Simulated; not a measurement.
## The vacancy V_O in GaBO3 (R-3c) at charge +1

Aim: the structure, spin and electronic states of V_O in GaBO3 (R-3c) with charge +1. The model is a cell of 80 host atoms with 1 O taken out.

Calculated with an electronic-structure code; plane-wave PAW DFT, PBEsol; relaxation and single points of a defect supercell at fixed charge in a uniform background.

## Step 1: Starting point

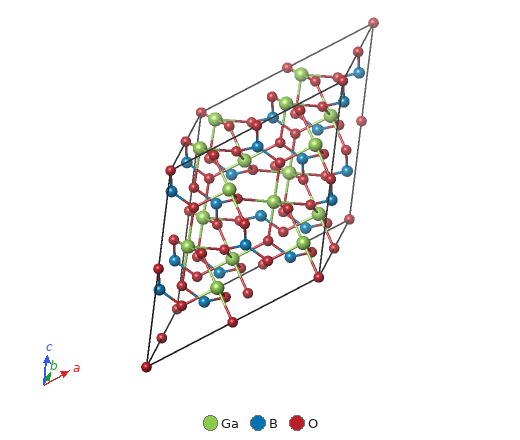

The cell as given, slightly off an axis (gallium green, boron blue, oxygen red). Bonds to atoms that aren't drawn are left out. Some periodic images of atoms are drawn too.

The cell holds 79 atoms: 16 Ga, 16 B and 47 O. Its edges and angles: a = 10.832 Å, b = 10.832 Å, c = 10.832 Å, α = 50.1°, β = 50.1°, γ = 50.1°. It derives from GaBO3 (space group R-3c). Nearest the centre at fractional (0.625, 0.474, 0.276): B62 at 1.38 Å, Ga41 at 1.99 Å, Ga71 at 1.99 Å, O25 at 2.39 Å, O76 at 2.39 Å, O67 at 2.75 Å, O28 at 2.75 Å, O15 at 2.78 Å. The cell carries charge +1.

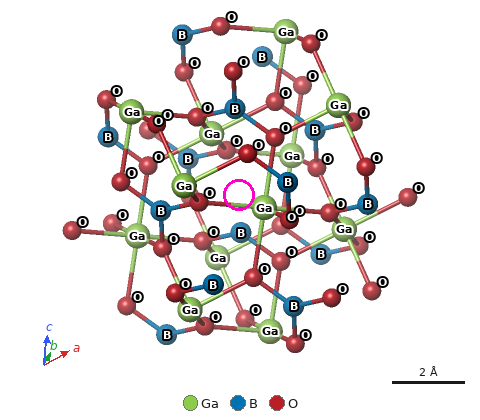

The atoms within 5 Å of the centre. A ring marks the centre wherever it is empty.

As a file:

```xyz
79
Lattice="4.5849 2.6471 9.4498 -4.5849 2.6471 9.4498 0.0000 -5.2942 9.4498" Properties=species:S:1:pos:R:3 pbc="T T T"
Ga    0.0000    0.0000    7.0874
Ga    0.0000    0.0000    0.0000
B     0.0000    0.0000    3.5437
B     0.0000    0.0000   10.6311
O     0.9120    1.3235    8.2686
O    -1.6022    0.1281    8.2686
O     0.6902   -1.4516    8.2686
O     1.6022   -0.1281    5.9062
O    -0.6902    1.4516    5.9062
O    -0.9120   -1.3235    5.9062
Ga    0.0000   -2.6471   11.8123
Ga    0.0000   -2.6471    4.7249
B     0.0000   -2.6471    8.2686
B     0.0000   -2.6471   15.3560
O     0.9120   -1.3235   12.9935
O    -1.6022   -2.5190   12.9935
O     0.6902   -4.0987   12.9935
O     1.6022   -2.7752   10.6311
O    -0.6902   -1.1955   10.6311
O    -0.9120   -3.9706   10.6311
Ga   -2.2925    1.3235   11.8123
Ga   -2.2925    1.3235    4.7249
B    -2.2925    1.3235    8.2686
B    -2.2925    1.3235   15.3560
O    -1.3804    2.6471   12.9935
O    -3.8947    1.4516   12.9935
O    -1.6022   -0.1281   12.9935
O    -0.6902    1.1955   10.6311
O    -2.9827    2.7752   10.6311
O    -3.2045    0.0000   10.6311
Ga   -2.2925   -1.3235   16.5372
Ga   -2.2925   -1.3235    9.4498
B    -2.2925   -1.3235   12.9935
B    -2.2925   -1.3235   20.0809
O    -1.3804    0.0000   17.7185
O    -3.8947   -1.1955   17.7185
O    -1.6022   -2.7752   17.7185
O    -0.6902   -1.4516   15.3560
O    -2.9827    0.1281   15.3560
O    -3.2045   -2.6471   15.3560
Ga    2.2925    1.3235   11.8123
Ga    2.2925    1.3235    4.7249
B     2.2925    1.3235    8.2686
B     2.2925    1.3235   15.3560
O     3.2045    2.6471   12.9935
O     2.9827   -0.1281   12.9935
O     3.8947    1.1955   10.6311
O     1.6022    2.7752   10.6311
O     1.3804    0.0000   10.6311
Ga    2.2925   -1.3235   16.5372
Ga    2.2925   -1.3235    9.4498
B     2.2925   -1.3235   12.9935
B     2.2925   -1.3235   20.0809
O     3.2045    0.0000   17.7185
O     0.6902   -1.1955   17.7185
O     2.9827   -2.7752   17.7185
O     3.8947   -1.4516   15.3560
O     1.6022    0.1281   15.3560
O     1.3804   -2.6471   15.3560
Ga    0.0000    2.6471   16.5372
Ga    0.0000    2.6471    9.4498
B     0.0000    2.6471   12.9935
B     0.0000    2.6471   20.0809
O     0.9120    3.9706   17.7185
O    -1.6022    2.7752   17.7185
O     0.6902    1.1955   17.7185
O     1.6022    2.5190   15.3560
O    -0.6902    4.0987   15.3560
O    -0.9120    1.3235   15.3560
Ga    0.0000    0.0000   21.2622
Ga    0.0000    0.0000   14.1748
B     0.0000    0.0000   17.7185
B     0.0000    0.0000   24.8058
O     0.9120    1.3235   22.4434
O    -1.6022    0.1281   22.4434
O     0.6902   -1.4516   22.4434
O     1.6022   -0.1281   20.0809
O    -0.6902    1.4516   20.0809
O    -0.9120   -1.3235   20.0809
```

Screening for the image-charge correction: ε∞ = (3.90, 3.90, 3.48), ε0 = (10.39, 10.39, 11.08), from a response run on this crystal (DFPT, PBEsol) at that run's own cell.

The cell's shortest repeat is 9.2 Å.

The total moment is held at 1 μB.

## Step 2: Relaxing the atoms, PBEsol

Each atom starts 0.05 Å or so off its site in a random direction: a symmetric start keeps its symmetry, and would miss off-centre moves and Jahn–Teller distortions. Forces are taken at one point at (¼, ¼, ¼). The cell holds 1 electron fewer than the neutral one, with a uniform background that keeps it neutral on the whole. The electron count is odd, so at least one spin is unpaired; this run locks the moment at 1 μB.

Contents of qp1_M1.relax/input.yaml:

```yaml
crystal:
  lattice:
    - [2.29245231, 1.32354796, 4.72492267]
    - [-2.29245231, 1.32354796, 4.72492267]
    - [0.0, -2.64709591, 4.72492267]
  atoms:
    - { symbol: Ga, position: [0.5, 0.5, 0.5] }
    - { symbol: Ga, position: [0.0, 0.0, 0.0] }
    - { symbol: B, position: [0.25, 0.25, 0.25] }
    - { symbol: B, position: [0.75, 0.75, 0.75] }
    - { symbol: O, position: [0.94892307, 0.55107693, 0.25] }
    - { symbol: O, position: [0.25, 0.94892307, 0.55107693] }
    - { symbol: O, position: [0.55107693, 0.25, 0.94892307] }
    - { symbol: O, position: [0.75, 0.05107693, 0.44892307] }
    - { symbol: O, position: [0.44892307, 0.75, 0.05107693] }
    - { symbol: O, position: [0.05107693, 0.44892307, 0.75] }
  supercell: [2, 2, 2]
  defects: [{ vacancy: 45 }]
total_charge: 1
basis:
  ecutwfc: 420
  xc_grid: 2
hamiltonian:
  xc: pbesol
kpoints:
  mp_grid: { grid: [1, 1, 1], shift: [0.25, 0.25, 0.25] }
magnetization:
  spin_polarized: true
  initial_magnetization: 1
  spin_locking: { lock_magnetization: hard }
scf:
  occupations: { method: fixed }
  max_iter: 100
output:
  forces: true
  charged_corrections: { epsilon: [3.9, 3.9, 3.48], static_epsilon: [10.39, 10.39, 11.08] }
relax:
  f_tol: 0.02
  max_steps: 80
  random_displacement: { amplitude: 0.05, seed: 7166 }
checkpoint:
  write: "../qp1_M1.relax.run"
  compress: false
  write_wavefunctions: true
  write_every: 100000
```

On the command line:

```console
dft run input.yaml --threads 4 --pin off --max-ram 7536MiB --backend cpu --events-out ev --progress --plain --runs-dir out
```

Numbers of over 12 decimals in the logs are rounded to 6 here.

The program printed:

```text
[... repeated set-up lines and file paths are left out, and long positions are rounded to six places ...]
Engine: dft, x86_64-unknown-linux-gnu
Pseudopotentials: kind: paw
Pseudopotential: Ga, paw, valence charge 13, recommended cutoff 420 eV (normal), Ga.paw
Pseudopotential: B, paw, valence charge 3, recommended cutoff 420 eV (normal), B.paw
Pseudopotential: O, paw, valence charge 6, recommended cutoff 420 eV (normal), O.paw
Functional definition: PBEsol
  exchange = pbesol_x
  correlation = pbesol_c
Crystal: 79 atoms, lattice volume = 688.139 Å³
Basis set: ecut = 420 eV, 13447 PW (Γ), exchange–correlation on 150×150×150 points (8 copies of the dense FFT grid, shifted against one another)
Bands: 348, of which v1, the nominal top of the filled ones, is band 269 counted from 1 (268 counted from 0)
Symmetry: 1 space group operations
k-points: 1
Non-local potential: Ga, projectors of the file, l = 0: 2, l = 1: 2, l = 2: 3, l = 3: 1
Non-local potential: B, projectors of the file, l = 0: 2, l = 1: 2, l = 2: 1
Non-local potential: O, projectors of the file, l = 0: 2, l = 1: 2, l = 2: 1
PAW form: soft (Blöchl's): semilocal exchange-correlation on the pseudo side does not see the compensation charge
PAW frozen core: Ga, regenerated for the run's functional, and the local potential with it (the file was generated under x = pbe(κ = 0.804, μ = 0.219515), c = pbe(β = 0.066725))
PAW frozen core: B, regenerated for the run's functional, and the local potential with it (the file was generated under x = pbe(κ = 0.804, μ = 0.219515), c = pbe(β = 0.066725))
PAW frozen core: O, regenerated for the run's functional, and the local potential with it (the file was generated under x = pbe(κ = 0.804, μ = 0.219515), c = pbe(β = 0.066725))
PAW one-centre angular grid: Ga, 590 points (default); XC on 64 Gauss nodes
PAW one-centre angular grid: B, 110 points (default); XC on 64 Gauss nodes
PAW one-centre angular grid: O, 110 points (default); XC on 64 Gauss nodes
Initial density: superposition of atomic densities (chi_scale 0.1, normalization cell, long waves kept (reshape's long-wave potential 0.26 eV rms))
Starting moments: Σ|m| = 1 μB on 79 of 79 sites
Initial wavefunctions: pseudopotential atomic-orbital guess
Functional: x = pbesol(κ = 0.804, μ = 0.123457), c = pbesol(β = 0.046)
SCF iter   1: F=—  HF=-88773.872531 eV  |F-HF|=—  |Δ(HF+E_count)|=         —  Δρ=6.68e-2 (↑6.48e-2 ↓6.68e-2)  dr2=6.51e1  dr2_m=1.12e-1  M=1.000 μB ∫|m|=1.032 μB  β_m=0.30  ethr=3.10e-3  ⟨swp⟩=5.0  Hψ=1940  notcnv=0  defer=154
preconditioner: auto → Resta (q_TF=auto, 2.618 Å⁻¹)  ε∞=3.9  [insulator: Δε(μ)=1.284 eV  Ē_g=19.339 eV  n_scr=210 (ndim 8)  ℏωp=32.8 eV  f_vac=0.000  ε∞_Penn≈3.9]
spin=Collinear: Resta preconditioning applied to the charge; magnetization (m = ρ↑ − ρ↓) channel mixes plain (no charge-response kernel on spin).
SCF iter   2: F=—  HF=-88758.841147 eV  |F-HF|=—  |Δ(HF+E_count)|=    1.50e1  Δρ=4.26e-2 (↑4.13e-2 ↓4.26e-2)  dr2=2.54e1  dr2_m=6.42e-2  M=1.000 μB ∫|m|=1.030 μB  β_m=0.52  ethr=3.10e-3  ⟨swp⟩=2.0  Hψ=1170  notcnv=0  defer=150
SCF iter   3: F=—  HF=-88749.220630 eV  |F-HF|=—  |Δ(HF+E_count)|=    9.62e0  Δρ=1.01e-2 (↑9.97e-3 ↓1.01e-2)  dr2=1.81e0  dr2_m=6.76e-3  M=1.000 μB ∫|m|=1.036 μB  β_m=0.61  ethr=3.10e-3  ⟨swp⟩=2.0  Hψ=1085  notcnv=0  defer=150
SCF iter   4: F=—  HF=-88748.733355 eV  |F-HF|=—  |Δ(HF+E_count)|=   4.87e-1  Δρ=2.33e-3 (↑2.32e-3 ↓2.33e-3)  dr2=1.09e-1  dr2_m=4.37e-4  M=1.000 μB ∫|m|=1.044 μB  β_m=0.80  ethr=3.36e-4  ⟨swp⟩=2.0  Hψ=1080  notcnv=0  defer=154
SCF iter   5: F=—  HF=-88748.806571 eV  |F-HF|=—  |Δ(HF+E_count)|=   7.32e-2  Δρ=1.10e-3 (↑1.07e-3 ↓1.10e-3)  dr2=2.44e-2  dr2_m=5.05e-5  M=1.000 μB ∫|m|=1.046 μB  β_m=0.69  ethr=2.02e-5  ⟨swp⟩=3.0  Hψ=1165  notcnv=0  defer=155
SCF iter   6: F=—  HF=-88748.792320 eV  |F-HF|=—  |Δ(HF+E_count)|=   1.43e-2  Δρ=2.09e-4 (↑2.09e-4 ↓2.06e-4)  dr2=9.61e-4  dr2_m=2.25e-6  M=1.000 μB ∫|m|=1.046 μB  β_m=0.82  ethr=4.55e-6  ⟨swp⟩=2.0  Hψ=1076  notcnv=0  defer=155
SCF iter   7: F=—  HF=-88748.794033 eV  |F-HF|=—  |Δ(HF+E_count)|=   1.71e-3  Δρ=7.70e-5 (↑7.29e-5 ↓7.70e-5)  dr2=1.20e-4  dr2_m=5.42e-7  M=1.000 μB ∫|m|=1.046 μB  β_m=0.91  ethr=1.79e-7  ⟨swp⟩=2.0  Hψ=1105  notcnv=0  defer=155
SCF iter   8: F=—  HF=-88748.794129 eV  |F-HF|=—  |Δ(HF+E_count)|=   9.67e-5  Δρ=7.10e-5 (↑6.85e-5 ↓7.10e-5)  dr2=1.01e-4  dr2_m=1.28e-7  M=1.000 μB ∫|m|=1.046 μB  β_m=0.75  ethr=2.24e-8  ⟨swp⟩=2.0  Hψ=1083  notcnv=0  defer=155
SCF iter   9: F=-88748.794108 eV  HF=-88748.794108 eV  |F-HF|=2.58e-7  |Δ(HF+E_count)|=   2.13e-5  Δρ=1.16e-5 (↑1.07e-5 ↓1.16e-5)  dr2=2.57e-6  dr2_m=1.63e-8  M=1.000 μB ∫|m|=1.046 μB  ethr=1.86e-9  ⟨swp⟩=2.0  Hψ=2316  notcnv=0
SCF 1 converged in 9 iterations: F = -88748.794108 eV  dr2 = 2.57e-6
  greatest PAW one-centre occupation: 0.998 electrons in one spin orbital (limit 2), on the Ga atom at site 70 (counted from 0), in its partial waves of l = 2
relax step   1: F+E_penalty+E_count = -88748.79410787 eV  Δ(F+E_penalty+E_count) = +0.000e0 eV  max|allowed force component| = 5.166e0 eV/Å  Δτ_max = 0.0000 Å  (9 SCF iters, dr2 threshold 1.00e-5 eV, accepted)
[... the SCF cycles and remarks between the steps are left out from here to the last step ...]
relax step   2: F+E_penalty+E_count = -88751.22397123 eV  Δ(F+E_penalty+E_count) = -2.430e0 eV  max|allowed force component| = 2.475e0 eV/Å  Δτ_max = 0.1027 Å  (6 SCF iters, dr2 threshold 1.00e-4 eV, accepted)
relax step   3: F+E_penalty+E_count = -88752.01677189 eV  Δ(F+E_penalty+E_count) = -7.928e-1 eV  max|allowed force component| = 6.554e-1 eV/Å  Δτ_max = 0.1715 Å  (7 SCF iters, dr2 threshold 1.00e-4 eV, accepted)
relax step   4: F+E_penalty+E_count = -88752.10879662 eV  Δ(F+E_penalty+E_count) = -9.202e-2 eV  max|allowed force component| = 4.266e-1 eV/Å  Δτ_max = 0.1112 Å  (6 SCF iters, dr2 threshold 3.01e-5 eV, accepted)
relax step   5: F+E_penalty+E_count = -88752.13875023 eV  Δ(F+E_penalty+E_count) = -2.995e-2 eV  max|allowed force component| = 2.319e-2 eV/Å  Δτ_max = 0.0252 Å  (5 SCF iters, dr2 threshold 1.28e-5 eV, accepted)
SCF iter   1: F=—  HF=-88752.138298 eV  |F-HF|=—  |Δ(HF+E_count)|=         —  Δρ=2.67e-4 (↑2.59e-4 ↓2.67e-4)  dr2=6.60e-4  dr2_m=9.14e-7  M=1.000 μB ∫|m|=1.054 μB  β_m=0.30  ethr=2.64e-6  ⟨swp⟩=4.0  Hψ=1411  notcnv=0  defer=155
SCF iter   2: F=—  HF=-88752.138178 eV  |F-HF|=—  |Δ(HF+E_count)|=   1.20e-4  Δρ=1.85e-4 (↑1.80e-4 ↓1.85e-4)  dr2=3.14e-4  dr2_m=4.84e-7  M=1.000 μB ∫|m|=1.054 μB  β_m=0.62  ethr=1.23e-7  ⟨swp⟩=1.0  Hψ=718  notcnv=0  defer=151
SCF iter   3: F=—  HF=-88752.138090 eV  |F-HF|=—  |Δ(HF+E_count)|=   8.80e-5  Δρ=1.96e-5 (↑1.88e-5 ↓1.96e-5)  dr2=6.20e-6  dr2_m=1.42e-8  M=1.000 μB ∫|m|=1.054 μB  β_m=0.65  ethr=5.85e-8  ⟨swp⟩=2.0  Hψ=920  notcnv=0  defer=151
SCF iter   4: F=—  HF=-88752.139182 eV  |F-HF|=—  |Δ(HF+E_count)|=   1.09e-3  Δρ=8.04e-6 (↑8.04e-6 ↓7.82e-6)  dr2=1.55e-6  dr2_m=2.72e-9  M=1.000 μB ∫|m|=1.054 μB  β_m=0.77  ethr=1.15e-9  ⟨swp⟩=2.0  Hψ=1078  notcnv=0  defer=151
SCF iter   5: F=—  HF=-88752.139182 eV  |F-HF|=—  |Δ(HF+E_count)|=   1.36e-7  Δρ=4.03e-6 (↑4.02e-6 ↓4.03e-6)  dr2=4.15e-7  dr2_m=6.28e-10  M=1.000 μB ∫|m|=1.054 μB  β_m=0.71  ethr=2.89e-10  ⟨swp⟩=2.0  Hψ=988  notcnv=0  defer=151
SCF iter   6: F=-88752.139182 eV  HF=-88752.139182 eV  |F-HF|=1.71e-8  |Δ(HF+E_count)|=   2.37e-9  Δρ=1.57e-6 (↑1.57e-6 ↓1.57e-6)  dr2=4.69e-8  dr2_m=9.47e-11  M=1.000 μB ∫|m|=1.054 μB  ethr=1.86e-11  ⟨swp⟩=2.0  Hψ=2246  notcnv=0
SCF 6 converged in 6 iterations: F = -88752.139182 eV  dr2 = 4.69e-8
relax step   6: F+E_penalty+E_count = -88752.13918179 eV  Δ(F+E_penalty+E_count) = -4.316e-4 eV  max|allowed force component| = 5.128e-3 eV/Å  Δτ_max = 0.0028 Å  (6 SCF iters, accepted)
NSCF: frozen V_eff on 1 k-points
the band table was solved once a step of the walk had ended and its energy, with any forces and stress, was formed, with the checks that follow a solve (2851 applications of the Hamiltonian). They found nothing against the state; [...]
SCF converged after 6 iterations
Stability checked in part: among states of this total moment the steps that led to this state did not find it unstable. No probe was made; neither looks for a lower state of another moment (fixed_total_moment; see scf.lower_state_search)
Magnetization: 1.0000 μB (269.0000 up, 268.0000 down)
Absolute magnetization: 1.0497 μB (∫|ρ↑−ρ↓|, with the PAW one-centre terms)
Spin contamination: 0.0030 ħ² per cell (⟨S²⟩ above its minimum at these occupations)
Per-site moments (μB) at R_I (Å): [(6.33431590793134e-5, 0.815358), (2.4994337004152545e-5, 0.810103), (0.000700263, 0.569489), [... 76 left out ...]
Free energy (F): -88752.139182 eV
Harris-Foulkes:  -88752.139182 eV  (|F-HF|=1.71e-8)
Internal energy: -88752.139182 eV  (E = F + TS)
E sigma→0 (E₀):  -88752.139182 eV
Fermi energy:    9.342962 (↑ 9.342962, ↓ 7.457634) eV
--- Per-component energies (eV) ---
  E_band       = -635.830747
  E_kinetic    = 10911.092613
  E_local      = -44638.004480  (includes V_loc(G=0)·N_el)
  E_nonlocal   = 9439.185174
  E_hartree    = 19084.073656
  E_xc         = -4976.713878
  E_vxc        = -5870.309683  (∫ρ·V_xc dr)
  E_paw        = -39771.920983  (= ΣΔE_a)
  E_vpaw       = -8646.062552  (= ΣTr[D̂ρ^β])
  E_aug_tail   = 0.116248  (compensation charges beyond the density's cutoff)
  E_ewald      = -38815.669084
  E_core_change = 15.701552  (= ΣΔE_core)
  E_smearing   = -0.000000  (= −TS)
  E_closure    = 0.000000  (closes the sum)
  E_deformation_potential = 16.934401  (in the stress; not in F)
  Σ components = -88752.139182   (vs F -88752.139182, Δ=0.00e0)
--- Forces (eV/Å), atoms counted from 1 ---
  atom   1  Ga     0.00068321    -0.00005515    -0.00112144
  atom   2  Ga     0.00217522    -0.00093537    -0.00455080
  [... 12 atoms left out ...]
  atom  15  O      0.00135833     0.00043099    -0.00013376
  [... 9 atoms left out ...]
  atom  25  O      0.00279002    -0.00236353    -0.00070679
  [... 2 atoms left out ...]
  atom  28  O      0.00004158    -0.00095782     0.00074948
  [... 12 atoms left out ...]
  atom  41  Ga     0.00170687     0.00138281     0.00321645
  [... 3 atoms left out ...]
  atom  45  O      0.00077315     0.00083454    -0.00067198
  atom  46  O     -0.00188895    -0.00051772    -0.00071051
  [... 15 atoms left out ...]
  atom  62  B      0.00054862    -0.00233209     0.00149586
  [... 4 atoms left out ...]
  atom  67  O      0.00166758    -0.00129049     0.00002427
  [... 3 atoms left out ...]
  atom  71  Ga    -0.00007165     0.00135486    -0.00408687
  [... 4 atoms left out ...]
  atom  76  O      0.00008532    -0.00424026    -0.00082616
  [... 3 atoms left out ...]
  max |Σ_I F_I| component: 6.23e-5 eV/Å
--- Charged-cell corrections in eV (Makov–Payne, q = +1.000 e, ε = [10.390, 10.390, 11.080]) ---
  F (periodic)     = -88752.139182  (uncorrected; the corrections below are reported, never added to it)
  E_corr1          = +0.220341  (monopole, q²α_M/2ε̄L, of the cell on which ε is isotropic)
  F Makov-Payne    = -88751.918841  (F + E_corr1; no measured alignment; for a localised charge, not one spread in a band: unchecked)
  no potential alignment in this run, which stands beside a crystal: run the host's input off dft write-host-input, and read the two finished runs by dft place-levels (neither reads a slab, a wire or a sheet, whose cell leaves a vacuum)
--- Band table (eV) ---
  k-point 0 ↑: bands = ["-12.4156", "-12.0823", "-11.6672", "-11.5869", [... 340 left out ...] "20.0967", "20.1815", "20.2687", "20.4646"]
  k-point 0 ↓: bands = ["-12.4062", "-12.0729", "-11.6357", "-11.5764", [... 340 left out ...] "20.1171", "20.1968", "20.3000", "20.4884"]
--- Relaxed structure (6 steps of the walk, 6 accepted, 0 SCFs on fresh bases) ---
  F+E_penalty+E_count = -88752.13918179 eV   max|allowed force component| = 5.128e-3 eV/Å
  atoms:
    - { symbol: Ga, position: [0.248993, 0.249982, 0.252511] }
    - { symbol: Ga, position: [0.001480, -0.001158, -0.002957] }
    [... 12 atoms left out ...]
    - { symbol: O, position: [0.474769, 0.282330, 0.619573] }
    [... 9 atoms left out ...]
    - { symbol: O, position: [0.472793, 0.775410, 0.129027] }
    [... 2 atoms left out ...]
    - { symbol: O, position: [0.383383, 0.525975, 0.224722] }
    [... 12 atoms left out ...]
    - { symbol: Ga, position: [0.758080, 0.235974, 0.244624] }
    [... 3 atoms left out ...]
    - { symbol: O, position: [0.972042, 0.276802, 0.124095] }
    - { symbol: O, position: [0.774300, 0.130882, 0.468145] }
    [... 15 atoms left out ...]
    - { symbol: B, position: [0.624550, 0.639563, 0.110817] }
    [... 4 atoms left out ...]
    - { symbol: O, position: [0.865656, 0.525737, 0.224476] }
    [... 3 atoms left out ...]
    - { symbol: Ga, position: [0.490925, 0.505844, 0.514567] }
    [... 4 atoms left out ...]
    - { symbol: O, position: [0.776324, 0.621446, 0.974975] }
    [... 3 atoms left out ...]
```

The job ended after 2.8 min (4 threads of Intel Xeon Platinum 8259CL at 2.50GHz (Skylake/Cascade Lake), shared host; peak memory 3.1 GiB).

Relaxation path:

```
step  energy less that of the first step (eV)  largest force component (eV/Å)
   1                                   0.0000                          5.1656
   2                                  -2.4299                          2.4748
   3                                  -3.2227                          0.6554
   4                                  -3.3147                          0.4266
   5                                  -3.3446                          0.0232
   6                                  -3.3451                          0.0051
```

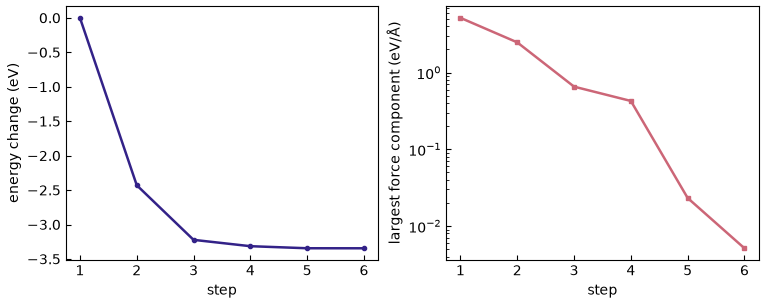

Energy and largest force along the relaxation.

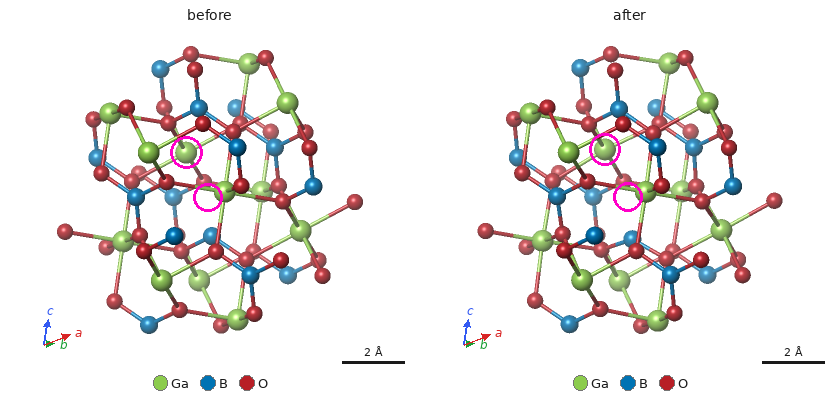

Before and after: the atoms that start within 5 Å of the centre. Ga71, which moves most, is ringed if it is among them. A ring with no atom in it marks the empty centre.

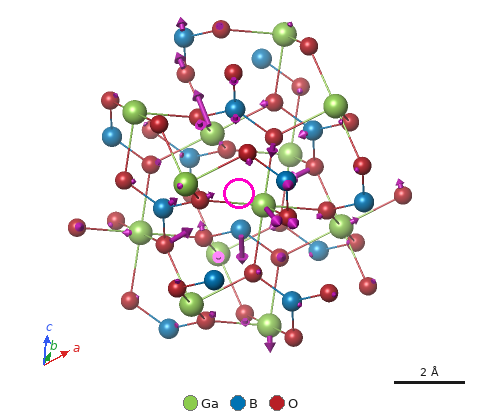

Displacements in the relaxation from the typed sites near the centre, exaggerated, the mean shift taken out; the longest in the cell stands for 0.15 Å. A ring marks the centre wherever it is empty.

The atoms that moved most (Å, from the sites as typed, ahead of the random displacement, the mean shift of all atoms taken out):

```
atom      dx      dy      dz  length
Ga71  -0.063  -0.088   0.107   0.152
Ga41   0.107   0.010  -0.107   0.152
 B62  -0.063   0.110  -0.001   0.127
 O67  -0.038  -0.027  -0.086   0.098
 O28   0.042   0.020   0.086   0.098
 O38  -0.029  -0.039   0.048   0.068
 O47   0.048   0.006  -0.048   0.068
Ga70  -0.010   0.047  -0.033   0.059
```

The largest force component ends at 0.0051 eV/Å, within the tolerance of 0.02 eV/Å. The energy fell by 3.35 eV, counted from the randomly displaced start.

Neighbours of the ideal centre at the end:

```
atom  distance (Å)
 B62         1.512
Ga41         2.139
Ga71         2.144
 O76         2.381
 O25         2.384
 O67         2.650
 O28         2.654
 O46         2.731
 O15         2.734
 O45         2.770
 O27         2.777
```

(Part 1 of 2 ends here.)

[Logs are printed without paths, hosts, clocks, repeated set-up lines and the standing remarks that a program may print on its own settings, such as how far it seeks lower states.]

[Hosts, paths, dates, database ids (printed as entryN), source tags and the programs' standing remarks are cut or masked in the printed files.]

[A defect's name tells the site on which it was built; relaxed atoms can leave that site.]

[For some hosts the program warned that the k-mesh of the response run may be too coarse for force constants and the static dielectric constant; such warnings are not shown here.]
